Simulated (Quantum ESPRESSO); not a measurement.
**Geometry relaxation of TiMo (part 1 of 3)**

TiMo (slab, 6 atoms in the cell), computed with Kohn-Sham DFT of a periodic cell, LDA, GBRV 1.5 LDA, no spin polarisation (Quantum ESPRESSO 7.5).

The structure derives from a Materials Project entry.

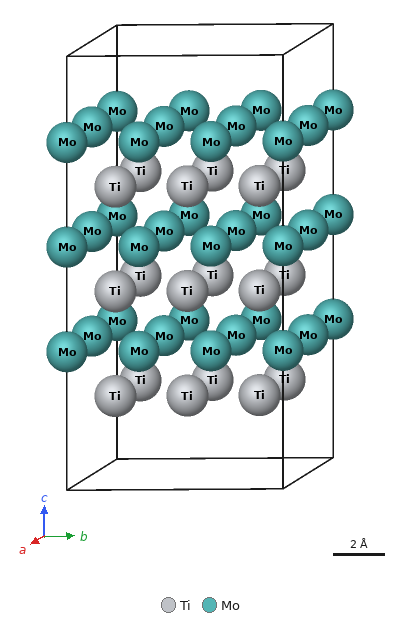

Figure 1. The starting structure (spheres-only view of the 2 × 3 repeat of the cell, with the vacuum cut short, seen slightly off an axis). An atom can appear more than once, as a periodic image.

### Input
```
&CONTROL
  calculation = 'relax'
  prefix = 'pwscf'
  outdir = './tmp'
  pseudo_dir = './pseudo'
  tprnfor = .true.
  disk_io = 'low'
  nstep = 40
  forc_conv_thr = 0.001
  etot_conv_thr = 0.0001
  tefield = .true.
  dipfield = .true.
  max_seconds = 2720
/
&SYSTEM
  ibrav = 0
  nat = 6
  ntyp = 4
  ecutwfc = 40
  ecutrho = 200
  nbnd = 51
  occupations = 'smearing'
  smearing = 'fd'
  degauss = 0.00999582
  edir = 3
  emaxpos = 0.9805
  eopreg = 0.039
  eamp = 0
/
&ELECTRONS
  conv_thr = 1.2d-07
  electron_maxstep = 150
  mixing_beta = 0.3
  mixing_mode = 'local-TF'
  tqr = .true.
/
&IONS
  upscale = 10
  ion_dynamics = 'bfgs'
/
ATOMIC_SPECIES
Ti    47.8670 ti_lda_v1.4.uspp.F.UPF
Mo    95.9500 mo_lda_v1.uspp.F.UPF
Ti9   47.8670 ti_lda_v1.4.uspp.F.UPF
Mo9   95.9500 mo_lda_v1.uspp.F.UPF
CELL_PARAMETERS angstrom
   2.8479936316    0.0000000000    0.0000000000
  -1.0646527624    2.6415113517    0.0000000000
   0.0000000000    0.0000000000   25.6268037585
ATOMIC_POSITIONS crystal
Ti9    0.5000000000    0.5000000000    0.2926623262  0 0 0
Mo9    0.0000000000    0.0000000000    0.3755973957  0 0 0
Ti9    0.5000000000    0.5000000000    0.4585324652  0 0 0
Mo     0.0000000000    0.0000000000    0.5414675348
Ti     0.5000000000    0.5000000000    0.6244026043
Mo     0.0000000000    0.0000000000    0.7073376738
K_POINTS automatic
6 6 1 0 0 0
```

Hardware: 2 threads of Arm Neoverse V2, 24 GiB of memory available, shared host.

Launched with:
```bash
OMP_NUM_THREADS=1 mpirun -n 2 pw.x -nk 2 -in pw.in > pw.out
```

### Output
```
This program is part of the open-source Quantum ESPRESSO suite
     for quantum simulation of materials; please cite
         "P. Giannozzi et al., J. Phys.:Condens. Matter 21 395502 (2009);
         "P. Giannozzi et al., J. Phys.:Condens. Matter 29 465901 (2017);
         "P. Giannozzi et al., J. Chem. Phys. 152 154105 (2020);
          URL
     in publications or presentations arising from this work. More details at

     Presently no symmetry can be used with electric field

     K-points division:     npool     =       2
     Subspace diagonalization in iterative solution of the eigenvalue problem:
     a serial algorithm will be used

     G-vector sticks info
     --------------------
     sticks:   dense  smooth     PW     G-vecs:    dense   smooth      PW
     Sum         433     341    121                62083    44427    8785

     Using Slab Decomposition

     bravais-lattice index     =            0
     lattice parameter (alat)  =       5.3819  a.u.
     unit-cell volume          =    1301.0157 (a.u.)^3
     number of atoms/cell      =            6
     number of atomic types    =            4
     number of electrons       =        78.00
     number of Kohn-Sham states=           51
     kinetic-energy cutoff     =      40.0000  Ry
     charge density cutoff     =     200.0000  Ry
     scf convergence threshold =      1.2E-07
     mixing beta               =       0.3000
     number of iterations used =            8  local-TF  mixing
     energy convergence thresh.=      1.0E-04
     force convergence thresh. =      1.0E-03
     Exchange-correlation= SLA  PZ   NOGX NOGC
                           (   1   1   0   0   0   0   0)
     nstep                     =           40

     celldm(1)=   5.381928  celldm(2)=   0.000000  celldm(3)=   0.000000
     celldm(4)=   0.000000  celldm(5)=   0.000000  celldm(6)=   0.000000

     crystal axes: (cart. coord. in units of alat)
               a(1) = (   1.000000   0.000000   0.000000 )
               a(2) = (  -0.373826   0.927499   0.000000 )
               a(3) = (   0.000000   0.000000   8.998196 )

     reciprocal axes: (cart. coord. in units 2 pi/alat)
               b(1) = (  1.000000  0.403047 -0.000000 )
               b(2) = (  0.000000  1.078168  0.000000 )
               b(3) = (  0.000000 -0.000000  0.111133 )

     PseudoPot. # 1 for Ti read from file:
     ti_lda_v1.4.uspp.F.UPF
     Pseudo is Ultrasoft + core correction, Zval = 12.0
     Generated by new atomic code, or converted to UPF format
     Using radial grid of  851 points,  6 beta functions with:
                l(1) =   0
                l(2) =   0
                l(3) =   1
                l(4) =   1
                l(5) =   2
                l(6) =   2
     Q(r) pseudized with  6 coefficients,  rinner =    1.000   1.000   1.000
                                                       1.000   1.000

     PseudoPot. # 2 for Mo read from file:
     mo_lda_v1.uspp.F.UPF
     Pseudo is Ultrasoft + core correction, Zval = 14.0
     Generated by new atomic code, or converted to UPF format
     Using radial grid of  889 points,  6 beta functions with:
                l(1) =   0
                l(2) =   0
                l(3) =   1
                l(4) =   1
                l(5) =   2
                l(6) =   2
     Q(r) pseudized with  6 coefficients,  rinner =    1.000   1.000   1.000
                                                       1.000   1.000

     PseudoPot. # 3 for Ti read from file:
     ti_lda_v1.4.uspp.F.UPF
     Pseudo is Ultrasoft + core correction, Zval = 12.0
     Generated by new atomic code, or converted to UPF format
     Using radial grid of  851 points,  6 beta functions with:
                l(1) =   0
                l(2) =   0
                l(3) =   1
                l(4) =   1
                l(5) =   2
                l(6) =   2
     Q(r) pseudized with  6 coefficients,  rinner =    1.000   1.000   1.000
                                                       1.000   1.000

     PseudoPot. # 4 for Mo read from file:
     mo_lda_v1.uspp.F.UPF
     Pseudo is Ultrasoft + core correction, Zval = 14.0
     Generated by new atomic code, or converted to UPF format
     Using radial grid of  889 points,  6 beta functions with:
                l(1) =   0
                l(2) =   0
                l(3) =   1
                l(4) =   1
                l(5) =   2
                l(6) =   2
     Q(r) pseudized with  6 coefficients,  rinner =    1.000   1.000   1.000
                                                       1.000   1.000

     atomic species   valence    mass     pseudopotential
     Ti               12.00    47.86700     Ti( 1.00)
     Mo               14.00    95.95000     Mo( 1.00)
     Ti9              12.00    47.86700     Ti( 1.00)
     Mo9              14.00    95.95000     Mo( 1.00)

     No symmetry found

   Cartesian axes

     site n.     atom                  positions (alat units)
         1        Ti9    tau(   1) = (   0.3130872   0.4637495   2.6334329  )
         2        Mo9    tau(   2) = (   0.0000000   0.0000000   3.3796988  )
         3        Ti9    tau(   3) = (   0.3130872   0.4637495   4.1259648  )
         4        Mo     tau(   4) = (   0.0000000   0.0000000   4.8722308  )
         5        Ti     tau(   5) = (   0.3130872   0.4637495   5.6184968  )
         6        Mo     tau(   6) = (   0.0000000   0.0000000   6.3647627  )

     number of k points=    20  Fermi-Dirac smearing, width (Ry)=  0.0100
                       cart. coord. in units 2pi/alat
        k(    1) = (   0.0000000   0.0000000   0.0000000), wk =   0.0555556
        k(    2) = (   0.0000000   0.1796947   0.0000000), wk =   0.1111111
        k(    3) = (   0.0000000   0.3593894   0.0000000), wk =   0.1111111
        k(    4) = (   0.0000000  -0.5390841   0.0000000), wk =   0.0555556
        k(    5) = (   0.1666667   0.0671745   0.0000000), wk =   0.1111111
        k(    6) = (   0.1666667   0.2468692   0.0000000), wk =   0.1111111
        k(    7) = (   0.1666667   0.4265639   0.0000000), wk =   0.1111111
        k(    8) = (   0.1666667  -0.4719096   0.0000000), wk =   0.1111111
        k(    9) = (   0.1666667  -0.2922149   0.0000000), wk =   0.1111111
        k(   10) = (   0.1666667  -0.1125202   0.0000000), wk =   0.1111111
        k(   11) = (   0.3333333   0.1343489   0.0000000), wk =   0.1111111
        k(   12) = (   0.3333333   0.3140436   0.0000000), wk =   0.1111111
        k(   13) = (   0.3333333   0.4937384   0.0000000), wk =   0.1111111
        k(   14) = (   0.3333333  -0.4047352   0.0000000), wk =   0.1111111
        k(   15) = (   0.3333333  -0.2250405   0.0000000), wk =   0.1111111
        k(   16) = (   0.3333333  -0.0453458   0.0000000), wk =   0.1111111
        k(   17) = (  -0.5000000  -0.2015234   0.0000000), wk =   0.0555556
        k(   18) = (  -0.5000000  -0.0218287   0.0000000), wk =   0.1111111
        k(   19) = (  -0.5000000   0.1578660   0.0000000), wk =   0.1111111
        k(   20) = (  -0.5000000  -0.7406075   0.0000000), wk =   0.0555556

     Dense  grid:    62083 G-vectors     FFT dimensions: (  25,  25, 225)

     Smooth grid:    44427 G-vectors     FFT dimensions: (  24,  24, 200)
     Real space treatment of Q(r)

     Check: negative core charge=   -0.000003

     Initializing real-space augmentation for DENSE grid
     Message from routine real_space_q:
     integrated real space q too different from target q
     Largest difference:   0.000893 for atom type # 1

     Initial potential from superposition of free atoms

     starting charge      74.9973, renormalised to      78.0000

     negative rho (up, down):  4.740E-03 0.000E+00

     Adding external electric field

     Computed dipole along edir(3) :
        Dipole               -6.7430 Ry au,        -17.1391 Debye
        Dipole field         -0.0651 Ry au,

        Potential amp.        6.0622 Ry
        Total length         46.5390 bohr

     Starting wfcs are   69 randomized atomic wfcs

     Self-consistent Calculation

     iteration #  1     ecut=    40.00 Ry     beta= 0.30
     Davidson diagonalization with overlap
     ethr =  1.00E-02,  avg # of iterations = 15.3

     negative rho (up, down):  5.454E-01 0.000E+00

     Adding external electric field

     Computed dipole along edir(3) :
        Dipole               13.0690 Ry au,         33.2181 Debye
        Dipole field          0.1262 Ry au,

        Potential amp.      -11.7494 Ry
        Total length         46.5390 bohr

     total energy              =    -564.41873380 Ry
     estimated scf accuracy    <    7282.27283744 Ry

     iteration #  2     ecut=    40.00 Ry     beta= 0.30
     Davidson diagonalization with overlap
     ethr =  1.00E-02,  avg # of iterations = 17.9

     negative rho (up, down):  5.557E-01 0.000E+00

     Adding external electric field

     Computed dipole along edir(3) :
        Dipole               -9.4074 Ry au,        -23.9111 Debye
        Dipole field         -0.0909 Ry au,

        Potential amp.        8.4575 Ry
        Total length         46.5390 bohr

     total energy              =    -525.49200742 Ry
     estimated scf accuracy    <    7373.31845966 Ry

     iteration #  3     ecut=    40.00 Ry     beta= 0.30
     Davidson diagonalization with overlap
     ethr =  1.00E-02,  avg # of iterations = 13.8

     negative rho (up, down):  1.602E+00 0.000E+00

     Adding external electric field

     Computed dipole along edir(3) :
        Dipole               -9.7968 Ry au,        -24.9009 Debye
        Dipole field         -0.0946 Ry au,

        Potential amp.        8.8076 Ry
        Total length         46.5390 bohr

     total energy              =    -777.32232025 Ry
     estimated scf accuracy    <    5608.03805934 Ry

     iteration #  4     ecut=    40.00 Ry     beta= 0.30
     Davidson diagonalization with overlap
     ethr =  1.00E-02,  avg # of iterations = 11.5

     negative rho (up, down):  1.088E+00 0.000E+00

     Adding external electric field

     Computed dipole along edir(3) :
        Dipole               -8.8577 Ry au,        -22.5140 Debye
        Dipole field         -0.0856 Ry au,

        Potential amp.        7.9633 Ry
        Total length         46.5390 bohr

     total energy              =    -797.24359253 Ry
     estimated scf accuracy    <    1912.80852661 Ry

     iteration #  5     ecut=    40.00 Ry     beta= 0.30
     Davidson diagonalization with overlap
     ethr =  1.00E-02,  avg # of iterations =  8.9

     negative rho (up, down):  1.270E+00 0.000E+00

     Adding external electric field

     Computed dipole along edir(3) :
        Dipole               -7.6061 Ry au,        -19.3329 Debye
        Dipole field         -0.0735 Ry au,

        Potential amp.        6.8381 Ry
        Total length         46.5390 bohr

     total energy              =    -781.50306275 Ry
     estimated scf accuracy    <    1414.07185853 Ry

     iteration #  6     ecut=    40.00 Ry     beta= 0.30
     Davidson diagonalization with overlap
     ethr =  1.00E-02,  avg # of iterations =  7.8

     negative rho (up, down):  1.218E+00 0.000E+00

     Adding external electric field

     Computed dipole along edir(3) :
        Dipole               -7.6467 Ry au,        -19.4359 Debye
        Dipole field         -0.0739 Ry au,

        Potential amp.        6.8746 Ry
        Total length         46.5390 bohr

     total energy              =    -791.15903621 Ry
     estimated scf accuracy    <     475.90401297 Ry

     iteration #  7     ecut=    40.00 Ry     beta= 0.30
     Davidson diagonalization with overlap
     ethr =  1.00E-02,  avg # of iterations =  1.4

     negative rho (up, down):  1.317E+00 0.000E+00

     Adding external electric field

     Computed dipole along edir(3) :
        Dipole               -6.8242 Ry au,        -17.3453 Debye
        Dipole field         -0.0659 Ry au,

        Potential amp.        6.1351 Ry
        Total length         46.5390 bohr

     total energy              =    -773.38166106 Ry
     estimated scf accuracy    <     446.76848924 Ry

     iteration #  8     ecut=    40.00 Ry     beta= 0.30
     Davidson diagonalization with overlap
     ethr =  1.00E-02,  avg # of iterations = 13.4

     negative rho (up, down):  7.289E-01 0.000E+00

     Adding external electric field

     Computed dipole along edir(3) :
        Dipole               -6.8801 Ry au,        -17.4875 Debye
        Dipole field         -0.0665 Ry au,

        Potential amp.        6.1854 Ry
        Total length         46.5390 bohr

     total energy              =    -777.45990864 Ry
     estimated scf accuracy    <     565.99875189 Ry

     iteration #  9     ecut=    40.00 Ry     beta= 0.30
     Davidson diagonalization with overlap
     ethr =  1.00E-02,  avg # of iterations =  2.0

     negative rho (up, down):  8.979E-01 0.000E+00

     Adding external electric field

     Computed dipole along edir(3) :
        Dipole               -7.4359 Ry au,        -18.9002 Debye
        Dipole field         -0.0718 Ry au,

        Potential amp.        6.6851 Ry
        Total length         46.5390 bohr

     total energy              =    -782.43520475 Ry
     estimated scf accuracy    <      28.39668322 Ry

     iteration # 10     ecut=    40.00 Ry     beta= 0.30
     Davidson diagonalization with overlap
     ethr =  1.00E-02,  avg # of iterations =  1.0

     negative rho (up, down):  5.981E-01 0.000E+00

     Adding external electric field

     Computed dipole along edir(3) :
        Dipole               -6.1595 Ry au,        -15.6559 Debye
        Dipole field         -0.0595 Ry au,

        Potential amp.        5.5376 Ry
        Total length         46.5390 bohr

     total energy              =    -780.77216617 Ry
     estimated scf accuracy    <      59.07838140 Ry

[... 391 further cycles ...]
     iteration #  4     ecut=    40.00 Ry     beta= 0.30
     Davidson diagonalization with overlap
     ethr =  2.36E-08,  avg # of iterations =  1.1

     negative rho (up, down):  3.553E-03 0.000E+00

     Adding external electric field

     Computed dipole along edir(3) :
        Dipole               -0.0403 Ry au,         -0.1024 Debye
        Dipole field         -0.0004 Ry au,

        Potential amp.        0.0362 Ry
        Total length         46.5390 bohr

     total energy              =    -776.07215185 Ry
     estimated scf accuracy    <       0.00000160 Ry

     iteration #  5     ecut=    40.00 Ry     beta= 0.30
     Davidson diagonalization with overlap
     ethr =  2.06E-09,  avg # of iterations =  4.0

     negative rho (up, down):  3.556E-03 0.000E+00

     Adding external electric field

     Computed dipole along edir(3) :
        Dipole               -0.0405 Ry au,         -0.1030 Debye
        Dipole field         -0.0004 Ry au,

        Potential amp.        0.0364 Ry
        Total length         46.5390 bohr

     total energy              =    -776.07215195 Ry
     estimated scf accuracy    <       0.00000251 Ry

     iteration #  6     ecut=    40.00 Ry     beta= 0.30
     Davidson diagonalization with overlap
     ethr =  2.06E-09,  avg # of iterations =  1.8

     negative rho (up, down):  3.556E-03 0.000E+00

     Adding external electric field

     Computed dipole along edir(3) :
        Dipole               -0.0406 Ry au,         -0.1031 Debye
        Dipole field         -0.0004 Ry au,

        Potential amp.        0.0365 Ry
        Total length         46.5390 bohr

     total energy              =    -776.07215222 Ry
     estimated scf accuracy    <       0.00000143 Ry

     iteration #  7     ecut=    40.00 Ry     beta= 0.30
     Davidson diagonalization with overlap
     ethr =  1.84E-09,  avg # of iterations =  1.0

     negative rho (up, down):  3.557E-03 0.000E+00

     Adding external electric field

     Computed dipole along edir(3) :
        Dipole               -0.0406 Ry au,         -0.1033 Debye
        Dipole field         -0.0004 Ry au,

        Potential amp.        0.0365 Ry
        Total length         46.5390 bohr

     total energy              =    -776.07215224 Ry
     estimated scf accuracy    <       0.00000155 Ry
```

Timing: the LDA relaxation behind this (6 atoms in its input) took 32 min of wall time on 2 MPI ranks of Arm Neoverse V2. The machine was shared, so the time is rough.
